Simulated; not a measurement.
# Run report: CH6FGaOSi, single-point calculation

CH6FGaOSi, SMILES O[SiH]([GaH2])CF, computed with RKS BHLYP-d4/pcseg-2.

The geometry comes from this level: PBE0-D4/def2-TZVP. Figures and captions count atoms from 1; the log counts them from 0 in places.

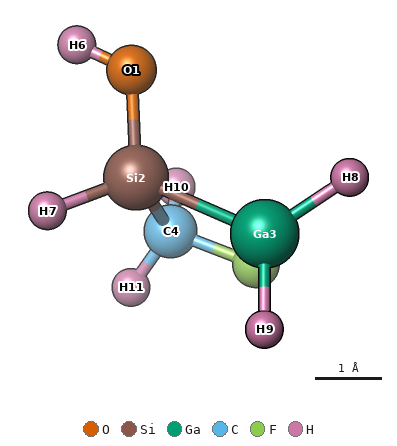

**Figure 1.** The input geometry (ball-and-stick view, seen at a tilt; atoms are numbered from 1 in the order of the input). Sticks mark near contacts.

Input file
```yaml
crystal:
  periodic: [false, false, false]
  atoms:
    - {symbol: O, position_ang: [-2.091126, 0.536084, -0.225062]}
    - {symbol: Si, position_ang: [-0.470539, 0.721802, 0.061128]}
    - {symbol: Ga, position_ang: [0.970770, -0.061085, -1.702600]}
    - {symbol: C, position_ang: [0.224769, -0.623852, 1.232364]}
    - {symbol: F, position_ang: [1.054879, -1.436606, 0.400358]}
    - {symbol: H, position_ang: [-2.696779, 0.997751, 0.356261]}
    - {symbol: H, position_ang: [-0.253653, 2.048063, 0.715722]}
    - {symbol: H, position_ang: [0.458987, -1.093824, -2.767735]}
    - {symbol: H, position_ang: [2.458850, 0.442105, -1.764323]}
    - {symbol: H, position_ang: [-0.526368, -1.287609, 1.666647]}
    - {symbol: H, position_ang: [0.870209, -0.242821, 2.027231]}
basis:
  gaussian: {orbitals: pcseg-2}
hamiltonian: {xc: {name: BHLYP}, dispersion: d4}
output: {forces: true}
```

Run on 4 threads of Arm Neoverse V2, 23 GiB of memory available, shared host.

Command:
```bash
dft run in.yaml --threads 4 --pin off --events-out ev --progress --plain --max-ram 10444MiB
```

What the program printed
```
Functional definition: BHLYP
  name "BHLYP"
  cite "Becke, J. Chem. Phys. 98, 1372 (1993) doi:10.1063/1.464304"
  cite "Becke, Phys. Rev. A 38, 3098 (1988) doi:10.1103/PhysRevA.38.3098"
  cite "Lee, Yang & Parr, Phys. Rev. B 37, 785 (1988) doi:10.1103/PhysRevB.37.785"
  parameter a = 0.5
  exchange = (1 - a)*b88_x + a*exact_x
  correlation = lyp_c
1581 factors; their error is unknown
mean field evaluation 1: about -66149.3451 eV, gradient 5.4e1 eV
mean field evaluation 2: about -66147.9910 eV, gradient 6.2e1 eV
mean field evaluation 4: about -66154.4269 eV, gradient 2.3e0 eV
mean field evaluation 8: about -66154.4382 eV, gradient 5.2e-2 eV
mean field evaluation 16: about -66155.1499 eV, gradient 6.4e-4 eV
mean field -66155.14993472 eV, -2431.1569185299 hartree, gradient 4.0e-5 eV, S^2 0.000000; 0 other end points of the search recorded, 0 dependent functions left out
the calculation of the forces begins
reference -66155.15015577 eV, -2431.1569266534 hartree; 37, 37 occupied and 214, 214 virtual orbitals, 1581 factors
Total energy: -66155.48887067 eV, -2431.1693741963 hartree
Atom 0 at    -2.091126     0.536084    -0.225062 Å, force     0.056262     0.377781     0.535065 eV/Å
Atom 1 at    -0.470539     0.721802     0.061128 Å, force    -0.194921     0.099764    -0.007521 eV/Å
Atom 2 at     0.970770    -0.061085    -1.702600 Å, force     0.096635    -0.041985    -0.155990 eV/Å
Atom 3 at     0.224769    -0.623852     1.232364 Å, force    -0.037737    -0.128728     0.298690 eV/Å
Atom 4 at     1.054879    -1.436606     0.400358 Å, force    -0.155345     0.161712     0.149436 eV/Å
Atom 5 at    -2.696779     0.997751     0.356261 Å, force     0.305253    -0.311109    -0.384112 eV/Å
Atom 6 at    -0.253653     2.048063     0.715722 Å, force    -0.070311    -0.253107    -0.107182 eV/Å
Atom 7 at     0.458987    -1.093824    -2.767735 Å, force     0.047958     0.093598     0.096456 eV/Å
Atom 8 at     2.458850     0.442105    -1.764323 Å, force    -0.126514    -0.042648     0.004034 eV/Å
Atom 9 at    -0.526368    -1.287609     1.666647 Å, force     0.283310     0.198220    -0.147856 eV/Å
Atom 10 at     0.870209    -0.242821     2.027231 Å, force    -0.204591    -0.153499    -0.281018 eV/Å
Dipole moment:    -0.295073     0.344553     0.509767 e Å
```

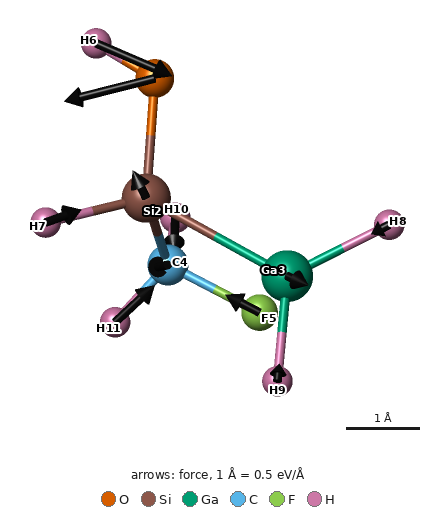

**Figure 2.** Forces on the atoms as black arrows (ball-and-stick view, seen at a tilt; atoms are numbered from 1 in the order of the input). The largest act on O1 (0.66 eV/Å); H6 (0.58 eV/Å); H10, H11 (0.38 eV/Å); C4 (0.33 eV/Å), among others. The geometry is not a stationary point of this energy.

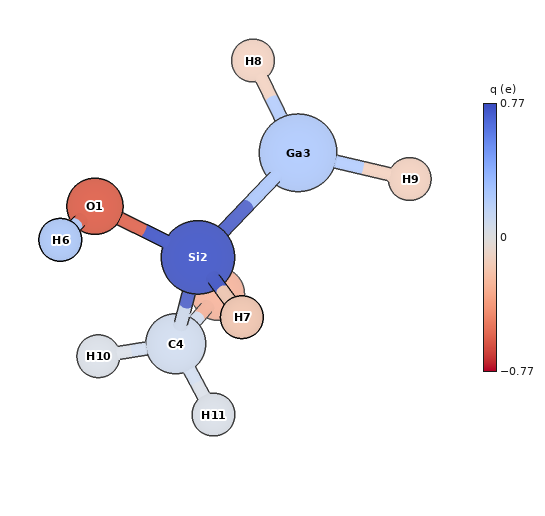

**Figure 3.** Mulliken charges, as the colour of each atom (ball-and-stick view, seen at a tilt; atoms are numbered from 1 in the order of the input; Mulliken charges depend strongly on the basis). By element: O −0.56, Si +0.73, Ga +0.27, C +0.10, F −0.36 and H −0.16 to +0.21 e.

Results in brief

- outcome: converged
- total energy: −66155.4889 eV
- mean-field energy: −66155.1502 eV
- dispersion energy: −0.3387 eV
- SCF solution under orbital rotations: stable
- largest force (length of the vector): 0.657 eV/Å
- dipole moment: 3.28 D
- wall time: 5.5 s (CPU time 21 s)
- peak memory: 0.8 GiB
